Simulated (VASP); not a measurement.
# GW-BSE spectrum of GaAs

Aim: the optical spectrum of GaAs with the electron-hole interaction. The cell is of the zinc-blende type, one of the forms listed for this formula. The start is a cell from a database of measured crystal structures.

Calculated with VASP 6.6.1; PBE; plane waves and PAW (Ga_d_GW, As_GW), in the first sound run; inputs show where later runs differ.

The experiments to compare with:

“Evidence of valence band perturbations in GaAsN/GaAs(001): A combined variable-angle spectroscopic ellipsometry and modulated photoreflectance investigation” (2008, arxiv:0805.2212) reports for GaAs, zincblende, by modulated photoreflectance, low-field lineshape fit (semi-insulating GaAs(001) reference substrate, 300 K): band gap (direct gap E0 at Gamma from PR) 1.418 ± 0.005 eV.

### 1. Set-up

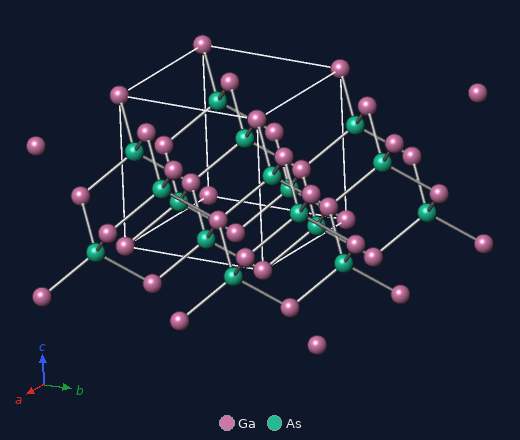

The cell as given, slightly off an axis (gallium pink, arsenic teal). 2×2×1 cells are drawn. This picture shows the conventional cell, with its axes. Bonds to atoms that aren't drawn are left out. Some periodic images of atoms are drawn too.

Structure file:

```cif
data_structure
_symmetry_space_group_name_H-M 'F-43m'
_symmetry_Int_Tables_number 216
_cell_length_a 5.6537
_cell_length_b 5.6537
_cell_length_c 5.6537
_cell_angle_alpha 90.000
_cell_angle_beta 90.000
_cell_angle_gamma 90.000
_cell_volume 180.72
loop_
_atom_site_label
_atom_site_type_symbol
_atom_site_symmetry_multiplicity
_atom_site_Wyckoff_symbol
_atom_site_fract_x
_atom_site_fract_y
_atom_site_fract_z
_atom_site_occupancy
Ga1 Ga 4 a 0.00000 0.00000 0.00000 1
As1 As 4 d 0.25000 0.25000 0.75000 1
```

### 2. Ground state

The orbitals come from a self-consistent PBE run with a tight EDIFF and a narrow smearing. KPOINTS_OPT adds the bands along a path, which shows whether the mesh holds the band edges.

INCAR

```
SYSTEM = GaAs
PREC = Accurate
ENCUT = 430
EDIFF = 1E-08
NELM = 100
ISMEAR = 0
SIGMA = 0.01
LREAL = .FALSE.
ALGO = Normal
GGA = PE
NBANDS = 15
LORBIT = 11
LWAVE = .TRUE.
LCHARG = .FALSE.
KPAR = 8
```

POSCAR

```
GaAs
1.0
    0.0000000000      2.8268500000      2.8268500000
    2.8268500000      0.0000000000      2.8268500000
    2.8268500000      2.8268500000      0.0000000000
Ga As
1 1
Direct
    0.0000000000      0.0000000000      0.0000000000
    0.2500000000      0.2500000000      0.2500000000
```

KPOINTS

```
Automatic mesh
0
Gamma
6 6 6
0 0 0
```

KPOINTS_OPT

```
Line mode
12
Line-mode
Reciprocal
  0.00000000   0.00000000   0.00000000 GAMMA
  0.50000000   0.00000000   0.50000000 X

  0.50000000   0.00000000   0.50000000 X
  0.50000000   0.25000000   0.75000000 W

  0.50000000   0.25000000   0.75000000 W
  0.37500000   0.37500000   0.75000000 K

  0.37500000   0.37500000   0.75000000 K
  0.00000000   0.00000000   0.00000000 GAMMA

  0.00000000   0.00000000   0.00000000 GAMMA
  0.50000000   0.50000000   0.50000000 L

  0.50000000   0.50000000   0.50000000 L
  0.62500000   0.25000000   0.62500000 U

  0.62500000   0.25000000   0.62500000 U
  0.50000000   0.25000000   0.75000000 W

  0.50000000   0.25000000   0.75000000 W
  0.50000000   0.50000000   0.50000000 L

  0.50000000   0.50000000   0.50000000 L
  0.37500000   0.37500000   0.75000000 K

  0.62500000   0.25000000   0.62500000 U
  0.50000000   0.00000000   0.50000000 X
```

PAW data sets: Ga_d_GW and As_GW (PBE family, release 64).

The run is started by

```sh
mpirun -np 8 vasp_std
```

Log:

```text
[banner, memory and clock lines left out]
running    8 mpi-ranks, on    1 nodes
 distrk:  each k-point on    1 cores,    8 groups
 distr:  one band on    1 cores,    1 groups

 POSCAR found type information on POSCAR GaAs
 POSCAR found :  2 types and       2 ions
|                                                                             |
|           W    W    AA    RRRRR   N    N  II  N    N   GGGG   !!!           |
|           W    W   A  A   R    R  NN   N  II  NN   N  G    G  !!!           |
|           W    W  A    A  R    R  N N  N  II  N N  N  G       !!!           |
|           W WW W  AAAAAA  RRRRR   N  N N  II  N  N N  G  GGG   !            |
|           WW  WW  A    A  R   R   N   NN  II  N   NN  G    G                |
|           W    W  A    A  R    R  N    N  II  N    N   GGGG   !!!           |
|                                                                             |
|     For optimal performance we recommend to set                             |
|       NCORE = 2 up to number-of-cores-per-socket                            |
|     NCORE specifies how many cores store one orbital (NPAR=cpu/NCORE).      |
|     This setting can greatly improve the performance of VASP for DFT.       |
|     The default, NCORE=1 might be grossly inefficient on modern             |
|     multi-core architectures or massively parallel machines. Do your        |
|     Unfortunately you need to use the default for GW and RPA                |
|     calculations (for HF NCORE is supported but not extensively tested      |
|     yet).                                                                   |
|                                                                             |

 LDA part: xc-table for (Slater+PW92), standard interpolation
 POSCAR, INCAR and KPOINTS ok, starting setup
 FFT: planning ... GRIDC
 FFT: planning ... GRID_SOFT
 FFT: planning ... GRID
 WAVECAR not read
 entering main loop
       N       E                     dE             d eps       ncg     rms          rms(c)
DAV:   1     0.115402398357E+03    0.11540E+03   -0.93383E+03   512   0.132E+03
DAV:   2    -0.224592262216E+01   -0.11765E+03   -0.11391E+03   543   0.295E+02
DAV:   3    -0.818092337484E+01   -0.59350E+01   -0.59026E+01   627   0.649E+01
DAV:   4    -0.838792058025E+01   -0.20700E+00   -0.20695E+00   655   0.143E+01
DAV:   5    -0.838999116106E+01   -0.20706E-02   -0.20706E-02   677   0.110E+00    0.415E+00
DAV:   6    -0.823677363923E+01    0.15322E+00   -0.26906E-01   762   0.113E+01    0.240E+00
DAV:   7    -0.821429299616E+01    0.22481E-01   -0.67862E-02   630   0.220E+00    0.772E-01
DAV:   8    -0.821532575406E+01   -0.10328E-02   -0.64507E-03   580   0.532E-01    0.118E-01
DAV:   9    -0.821566409515E+01   -0.33834E-03   -0.94783E-04   586   0.283E-01    0.454E-02
DAV:  10    -0.821579911880E+01   -0.13502E-03   -0.16026E-04   571   0.110E-01    0.844E-03
DAV:  11    -0.821581408911E+01   -0.14970E-04   -0.22273E-05   606   0.510E-02    0.322E-03
DAV:  12    -0.821581423982E+01   -0.15071E-06   -0.10610E-06   633   0.946E-03    0.918E-04
DAV:  13    -0.821581415641E+01    0.83412E-07   -0.93504E-08   630   0.335E-03    0.116E-04
DAV:  14    -0.821581417380E+01   -0.17391E-07   -0.55947E-09   464   0.555E-04    0.436E-05
DAV:  15    -0.821581417525E+01   -0.14461E-08   -0.77794E-10   422   0.333E-04
   1 F= -.82158142E+01 E0= -.82158142E+01  d E =-.338852E-15
 Start KPOINTS_OPT (optional k-point list driver)
k-point batch [1-16\120]
       N       E                     dE             ncg
DAV:   1     0.104369864406E+03   -0.59201E+04      528
DAV:   2    -0.176697899224E+04   -0.18713E+04      487
DAV:   3    -0.187638216572E+04   -0.10940E+03      683
DAV:   4    -0.187984865221E+04   -0.34665E+01      641
DAV:   5    -0.187991145815E+04   -0.62806E-01      698
DAV:   6    -0.187991431798E+04   -0.28598E-02      655
DAV:   7    -0.187991434294E+04   -0.24965E-04      699
DAV:   8    -0.187991434349E+04   -0.55320E-06      718
DAV:   9    -0.187991434350E+04   -0.50918E-08      557
[...]
k-point batch [113-120\120]
       N       E                     dE             ncg
DAV:   1     0.494702251464E+04   -0.48240E+04      264
DAV:   2     0.403462816100E+04   -0.91239E+03      268
DAV:   3     0.398495394208E+04   -0.49674E+02      331
DAV:   4     0.398313747994E+04   -0.18165E+01      367
DAV:   5     0.398312211055E+04   -0.15369E-01      331
DAV:   6     0.398312152583E+04   -0.58472E-03      367
DAV:   7     0.398312152136E+04   -0.44713E-05      331
DAV:   8     0.398312152124E+04   -0.11784E-06      381
DAV:   9     0.398312152124E+04   -0.55434E-09      260
 writing wavefunctions
```

Run time: 26 s. Hardware: 8 MPI ranks of AMD EPYC 7R43, shared host; peak memory 1.1 GiB.

The logs omit lines about the potential files and the build; timing stands in the text.

From OUTCAR (step 2):

```text
ion  position               nearest neighbor table
   1  0.000  0.000  0.000-   2 2.45   2 2.45   2 2.45   2 2.45
   2  0.250  0.250  0.250-   1 2.45   1 2.45   1 2.45   1 2.45

  LATTYP: Found a face centered cubic cell.
 ALAT       =     5.6537000000

 Subroutine GETGRP returns: Found 24 space group operations
 (whereof 24 operations were pure point group operations)

The static configuration has the point symmetry T_d .

 Found     16 irreducible k-points:

   k-points           NKPTS =     16   k-points in BZ     NKDIM =     16   number of bands    NBANDS=     15

   dimension x,y,z NGX =    28 NGY =   28 NGZ =   28
   dimension x,y,z NGXF=    56 NGYF=   56 NGZF=   56

   ENCUT  =  430.0 eV  31.60 Ry    5.62 a.u.   6.76  6.76  6.76*2*pi/ulx,y,z

   NELECT =      18.0000    total number of electrons

 k-points in reciprocal lattice and weights: Automatic mesh
   0.00000000  0.00000000  0.00000000       0.005
   0.16666667  0.00000000  0.00000000       0.037
   0.33333333  0.00000000  0.00000000       0.037
   0.50000000  0.00000000  0.00000000       0.019
   0.16666667  0.16666667  0.00000000       0.028
   0.33333333  0.16666667  0.00000000       0.111
   0.50000000  0.16666667  0.00000000       0.111
  -0.33333333  0.16666667  0.00000000       0.111
  -0.16666667  0.16666667  0.00000000       0.056
[...]
-0.33333333  0.33333333  0.16666667       0.111
  -0.33333333  0.50000000  0.16666667       0.056

 average (electrostatic) potential at core
       1 -66.4677       2 -50.4037

 E-fermi :   3.9075

 k-point     1 :       0.0000    0.0000    0.0000
  band No.  band energies     occupation
    ...
      5     -10.8823      2.00000
      6      -8.8725      2.00000
      7       3.8563      2.00000
      8       3.8563      2.00000
      9       3.8563      2.00000
     10       4.3623      0.00000
     11       7.5756      0.00000
     12       7.5756      0.00000
     13       7.5756      0.00000
     14      11.4429      0.00000
    ...

 k-point     2 :       0.1667    0.0000    0.0000
  band No.  band energies     occupation
    ...
      5     -10.8824      2.00000
      6      -8.5522      2.00000
      7       1.1406      2.00000
      8       3.4748      2.00000
      9       3.4748      2.00000
     10       5.4794      0.00000
     11       8.1227      0.00000
     12       8.1227      0.00000
     13       8.5306      0.00000
     14      12.7926      0.00000
    ...

 k-point     3 :       0.3333    0.0000    0.0000
  band No.  band energies     occupation
    ...
      5     -10.8806      2.00000
      6      -7.7250      2.00000
      7      -1.5267      2.00000
      8       2.9278      2.00000
      9       2.9279      2.00000
     10       5.0622      0.00000
     11       8.5407      0.00000
     12       8.5407      0.00000
     13      11.0984      0.00000
     14      12.6095      0.00000
    ...

  Total        0.9436579      0.9436579      0.9436579      0.0000000      0.0000000     -0.0000000
  in kB       33.4646965     33.4646965     33.4646965      0.0000000      0.0000000     -0.0000000
  external PRESSURE =      33.4646965 kB  Pullay stress =       0.0000000 kB

  energy-cutoff  :      430.00
  volume of cell :       45.18
      direct lattice vectors                 reciprocal lattice vectors
     0.000000000  2.826850000  2.826850000    -0.176875321  0.176875321  0.176875321
     2.826850000  0.000000000  2.826850000     0.176875321 -0.176875321  0.176875321
     2.826850000  2.826850000  0.000000000     0.176875321  0.176875321 -0.176875321

 POSITION                                       TOTAL-FORCE (eV/Angst)
 -----------------------------------------------------------------------------------
      0.00000      0.00000      0.00000        -0.000000      0.000000      0.000000
      1.41342      1.41342      1.41342         0.000000     -0.000000     -0.000000
 -----------------------------------------------------------------------------------
    total drift:                                0.000015      0.000015      0.000015

  FREE ENERGIE OF THE ION-ELECTRON SYSTEM (eV)
  ---------------------------------------------------
  free  energy   TOTEN  =        -8.2158141752 eV

  energy  without entropy=       -8.2158141752  energy(sigma->0) =       -8.21581418

 total charge
# of ion       s       p       d       tot
------------------------------------------
    1        0.873   0.803   9.948  11.624
    2        1.191   1.577   0.031   2.799
--------------------------------------------------
tot          2.064   2.380   9.979  14.423

[... 3 further parts left out ...]
```

This step gave:

```yaml
free_energy_toten: -8.216 eV
fermi_energy: 3.908 eV
pressure: 3.346 GPa
least_gap_on_mesh_and_path: 0.5060 eV
least_direct_gap_on_mesh_and_path: 0.5060 eV
```

The highest empty bands on the path are converged less tightly, to about 0.1 eV. The electronic bands at the labelled points (eV, zero at the valence-band top; v1 is the highest filled band, c1 the lowest empty one):

| point | v3 | v2 | v1 | c1 | c2 | c3 | c4 |
| --- | --- | --- | --- | --- | --- | --- | --- |
| Γ | 0.00 | 0.00 | 0.00 | 0.51 | 3.72 | 3.72 | 3.72 |
| X | -6.82 | -2.68 | -2.68 | 1.45 | 1.65 | 10.15 | 10.15 |
| W | -6.64 | -3.54 | -3.35 | 4.61 | 4.71 | 5.39 | 6.03 |
| K | -6.64 | -3.86 | -2.26 | 1.95 | 4.63 | 7.94 | 8.04 |
| Γ | 0.00 | 0.00 | 0.00 | 0.51 | 3.72 | 3.72 | 3.72 |
| L | -6.64 | -1.14 | -1.14 | 0.99 | 4.62 | 4.62 | 7.75 |
| U | -6.64 | -3.86 | -2.26 | 1.95 | 4.63 | 7.94 | 8.04 |
| W | -6.64 | -3.54 | -3.35 | 4.61 | 4.71 | 5.39 | 6.03 |
| L | -6.64 | -1.14 | -1.14 | 0.99 | 4.62 | 4.62 | 7.75 |
| K | -6.64 | -3.86 | -2.26 | 1.95 | 4.63 | 7.94 | 8.04 |
| jump to U | -6.64 | -3.86 | -2.26 | 1.95 | 4.63 | 7.94 | 8.04 |
| X | -6.82 | -2.68 | -2.68 | 1.45 | 1.65 | 10.15 | 10.15 |

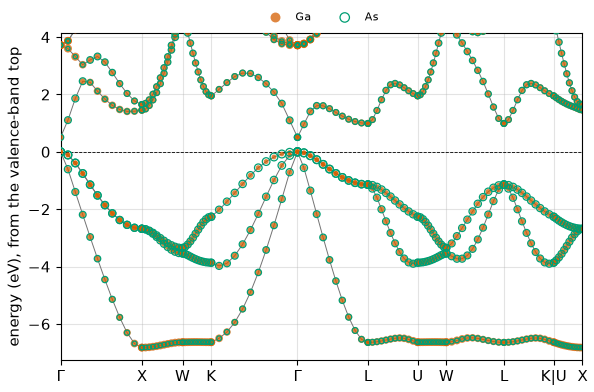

Electronic bands along the path; dots are coloured as in the legend, and their area grows with the weight.

The cell has a gap of 0.506 eV on mesh and path and a pressure of +3.3 GPa, which holds the misfit of the given cell and coordinates with this functional, and any error of cutoff, mesh and data sets. Spin-orbit coupling is left out, which can shift or reorder these edges.

### 3. Empty bands

The next step needs empty bands that the ground-state run didn't converge, so the Hamiltonian is diagonalised exactly for NBANDS bands, in a single step. LOPTICS writes the k-derivatives of the orbitals (WAVEDER), which give the long-wavelength limit of the screening.

INCAR

```
SYSTEM = GaAs
PREC = Accurate
ENCUT = 430
ISMEAR = 0
SIGMA = 0.01
LREAL = .FALSE.
GGA = PE
NBANDS = 104
ALGO = Exact
NELM = 1
LWAVE = .TRUE.
LCHARG = .FALSE.
LOPTICS = .TRUE.
NEDOS = 1000
CSHIFT = 0.1
```

POSCAR is that of step 2.

KPOINTS is that of step 2.

The run is started by

```sh
mpirun -np 8 vasp_std
```

Log:

```text
[banner, memory and clock lines left out]
running    8 mpi-ranks, on    1 nodes
 distrk:  each k-point on    8 cores,    1 groups
 distr:  one band on    1 cores,    8 groups

 POSCAR found type information on POSCAR GaAs
 POSCAR found :  2 types and       2 ions
 [... a notice as in an earlier step ...]

 LDA part: xc-table for (Slater+PW92), standard interpolation
 found WAVECAR, reading the header
  number of bands has changed, file:    15 present:   104
  trying to continue reading WAVECAR, but it might fail
 POSCAR, INCAR and KPOINTS ok, starting setup
 FFT: planning ... GRIDC
 FFT: planning ... GRID_SOFT
 FFT: planning ... GRID
 reading WAVECAR
 random initialization beyond band           15
 the WAVECAR file was read successfully
 initial charge from wavefunction
 entering main loop
       N       E                     dE             d eps       ncg     rms          rms(c)
DIA:   1    -0.821581417891E+01   -0.82158E+01    0.00000E+00     0   0.000E+00
   1 F= -.82158142E+01 E0= -.82158142E+01  d E =-.650825E-52
 writing wavefunctions
 optical routines
 imaginary and real dielectric function
 recalculating local potential from charge density
 direction            1
 direction            2
 direction            3
```

Run time: 33 s. Hardware: 8 MPI ranks; peak memory 0.98 GiB.

OUTCAR, selected parts (step 3):

```text
The static configuration has the point symmetry T_d .

 Found     16 irreducible k-points:

   k-points           NKPTS =     16   k-points in BZ     NKDIM =     16   number of bands    NBANDS=    104

   NELECT =      18.0000    total number of electrons

 E-fermi :   3.9615

 k-point     3 :       0.3333    0.0000    0.0000
  band No.  band energies     occupation
    ...
      5     -10.8806      2.00000
      6      -7.7250      2.00000
      7      -1.5267      2.00000
      8       2.9279      2.00000
      9       2.9279      2.00000
     10       5.0622      0.00000
     11       8.5407      0.00000
     12       8.5407      0.00000
     13      11.0984      0.00000
     14      12.6095      0.00000
    ...

 k-point     5 :       0.1667    0.1667    0.0000
  band No.  band energies     occupation
    ...
      5     -10.8789      2.00000
      6      -8.4453      2.00000
      7       1.1444      2.00000
      8       2.8413      2.00000
      9       2.8413      2.00000
     10       6.3609      0.00000
     11       6.9640      0.00000
     12       9.1235      0.00000
     13       9.1235      0.00000
     14      11.3166      0.00000
    ...

  Total        0.9427215      0.9427215      0.9427215      0.0000000      0.0000000      0.0000000
  in kB       33.4314892     33.4314892     33.4314892      0.0000000      0.0000000      0.0000000
  external PRESSURE =      33.4314892 kB  Pullay stress =       0.0000000 kB

 POSITION                                       TOTAL-FORCE (eV/Angst)
 -----------------------------------------------------------------------------------
      0.00000      0.00000      0.00000         0.000000      0.000000      0.000000
      1.41342      1.41342      1.41342        -0.000000     -0.000000     -0.000000
 -----------------------------------------------------------------------------------
    total drift:                                0.000015      0.000015      0.000015

  FREE ENERGIE OF THE ION-ELECTRON SYSTEM (eV)
  ---------------------------------------------------
  free  energy   TOTEN  =        -8.2158141789 eV

  energy  without entropy=       -8.2158141789  energy(sigma->0) =       -8.21581418

 plasma frequency squared (from intraband transitions) (eV^2)
  --------------------------------------------------------------------------------------
       0.000       0.000      -0.000
       0.000       0.000       0.000
       0.000       0.000       0.000

[... 11 parts as in an earlier step ...]

[... 1 further part left out ...]
```

WAVECAR now holds 104 bands for 18 electrons. Its independent-particle dielectric tensor has xx, yy, zz = 53.6, 53.6, 53.6 on this mesh, which isn't tested for convergence in mesh or bands and lacks local fields. A value this large is set by the few k points at the smallest gap, and it enters the screening of any GW step.

[end of part 1 of 3]

[Lines on the potential files, build, host, timing and source positions are cut from VASP's logs without a mark.]

[Logs are printed without paths, hosts, clocks, repeated set-up lines and the standing remarks that a program may print on its own settings, such as how far it seeks lower states.]

[Hosts, paths, dates, database ids (printed as entryN), source tags and the programs' standing remarks are cut or masked in the printed files.]

[Pressures printed for these runs are not shown converged in the cutoff: they can be off by several GPa and have the wrong sign.]

[In band tables of VASP the shares of atoms and orbitals are scaled to a sum of 1 inside the atoms' spheres.]
